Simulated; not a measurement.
**Single-point calculation of C₂H₇BFN**

The run: single-point calculation of C₂H₇BFN. Method and program: RKS PBE0-D4/def2-TZVPP.

The geometry is the product side of a reaction. The reaction was set up to form F2–H6 and B1–C5 and to break B1–F2 and C5–H6 (atoms counted from 1 in the order of the input); sticks are drawn by distance alone. The geometry comes from this level: PBE0-D4/def2-TZVP.

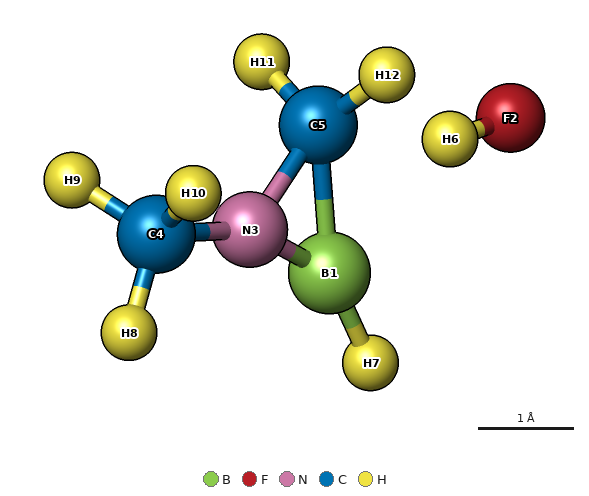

Figure 1. The structure (ball-and-stick view, seen at a tilt; atoms are numbered from 1 in the order of the input).

The input:
```yaml
crystal:
  periodic: [false, false, false]
  atoms:
    - {symbol: B, position_ang: [-0.349140, -0.810639, -0.676482]}
    - {symbol: F, position_ang: [1.707154, -0.476318, -2.980996]}
    - {symbol: N, position_ang: [-0.444258, -0.106024, 0.450665]}
    - {symbol: C, position_ang: [-0.959597, 0.297673, 1.713947]}
    - {symbol: C, position_ang: [0.667035, 0.371105, -0.369926]}
    - {symbol: H, position_ang: [1.241919, -0.354265, -2.177641]}
    - {symbol: H, position_ang: [-0.791208, -1.690888, -1.329306]}
    - {symbol: H, position_ang: [-1.815381, -0.325290, 1.977001]}
    - {symbol: H, position_ang: [-1.278312, 1.344085, 1.683278]}
    - {symbol: H, position_ang: [-0.195874, 0.198203, 2.491345]}
    - {symbol: H, position_ang: [0.549422, 1.364774, -0.806205]}
    - {symbol: H, position_ang: [1.668239, 0.187585, 0.024321]}
basis:
  gaussian: {orbitals: def2-TZVPP}
hamiltonian: {xc: pbe0, dispersion: d4}
output: {orbitals: {seedname: orbitals}}
```

Launched with:
```bash
dft run in.yaml --threads 4 --pin off --events-out ev --progress --plain --max-ram 9574MiB
```

Output:
```
Functional definition: PBE0
  name "PBE0"
  cite "Adamo & Barone, J. Chem. Phys. 110, 6158 (1999) doi:10.1063/1.478522"
  cite "Perdew, Burke & Ernzerhof, Phys. Rev. Lett. 77, 3865 (1996) doi:10.1103/PhysRevLett.77.3865"
  parent pbe
  parameter a = 0.25
  parameter kappa = 0.804
  parameter beta = 0.06672455060314922
  exchange = (1 - a)*pbe_x(kappa = kappa, mu = beta*pi^2/3) + a*exact_x
  correlation = pbe_c(beta = beta)
1253 factors; their error is unknown
mean field evaluation 1: about -7057.0303 eV, gradient 6.5e1 eV
mean field evaluation 2: about -7047.5007 eV, gradient 9.2e1 eV
mean field evaluation 4: about -7065.5275 eV, gradient 4.4e0 eV
mean field evaluation 8: about -7065.5609 eV, gradient 4.0e-2 eV
mean field evaluation 16: about -7065.5692 eV, gradient 4.6e-5 eV
mean field -7065.56915202 eV, -259.6548771221 hartree, gradient 4.6e-5 eV, S^2 0.000000; 0 other end points of the search recorded, 0 dependent functions left out
reference -7065.56918483 eV, -259.6548783278 hartree; 20, 20 occupied and 233, 233 virtual orbitals, 1253 factors
Total energy: -7065.71870696 eV, -259.6603731647 hartree
```

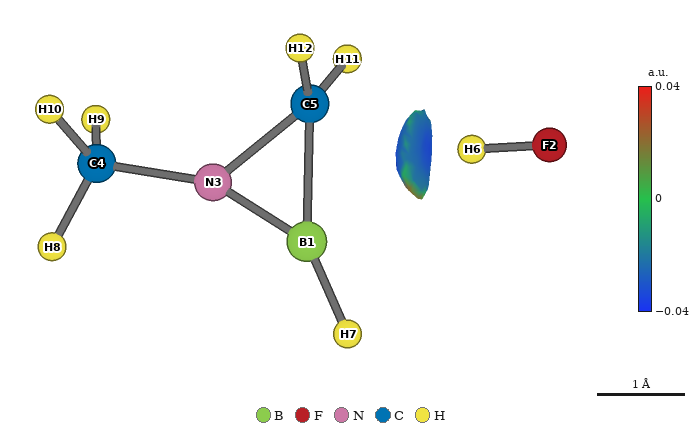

Figure 2. Non-covalent interaction (NCI) plot: the surface where the reduced density gradient is 0.5, for densities under 0.05 a.u., coloured by sign(λ₂)ρ; seen at a tilt.

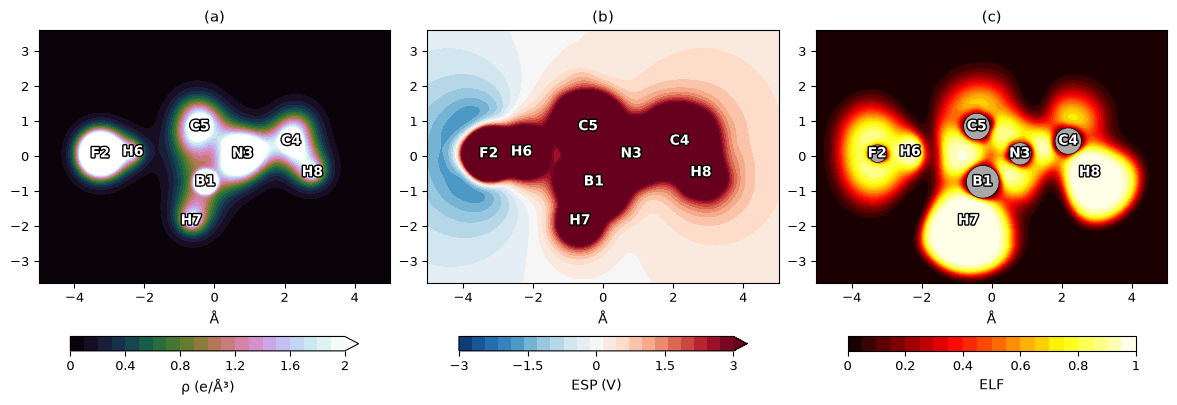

Figure 3. (a) electron density; (b) molecular electrostatic potential; (c) ELF on the plane of atoms C5, B1 and H7. Grey discs, where drawn, cover atomic cores. The section cuts through B, F, N, C and H sites. C5···H6 (2.03 Å): ρ is about 0.32 e/Å³ halfway, with its minimum of 0.19 e/Å³ about 1.3 Å from C; the ELF is only about 0.15 between them (a non-bonded, intermolecular contact). B–N (1.33 Å): ρ at the midpoint is about 2.1 e/Å³; the ELF peaks at about 0.85 between the atoms (a polar covalent bond). C–N (1.42 Å): ρ at the midpoint is about 2 e/Å³; the ELF peaks at about 0.95 between the atoms (a covalent bond). F–H (0.94 Å): ρ at the midpoint is about 4.6 e/Å³, with its minimum of 2.4 e/Å³ about 0.8 Å from F; the ELF climbs to about 1 towards the hydrogen, as it does in any bond to H; a covalent bond by its length.

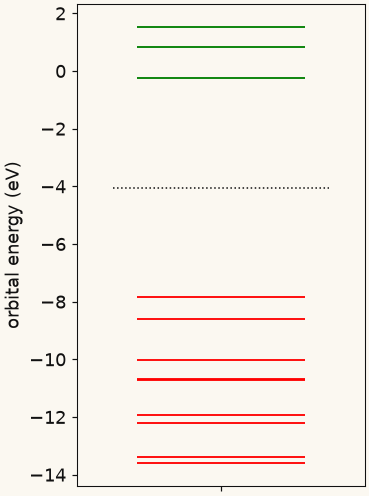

Figure 4. Orbital energies near the frontier; the dotted line parts filled from empty levels, and levels within 0.02 eV of each other stand side by side. Highest filled −7.85 eV, lowest empty −0.24 eV, 7.61 eV apart.

Summary:

| quantity | value |
| --- | --- |
| outcome | converged |
| total energy | −7065.7187 eV |
| mean-field energy | −7065.5692 eV |
| dispersion energy | −0.1495 eV |
| SCF solution under orbital rotations | stable |
| HOMO | −7.85 eV |
| LUMO | −0.24 eV |
| hardware | 4 threads of Arm Neoverse V2, 23 GiB of memory available, shared host |
| wall time | 2.1 s (CPU time 7.7 s) |
| peak memory | 0.51 GiB |
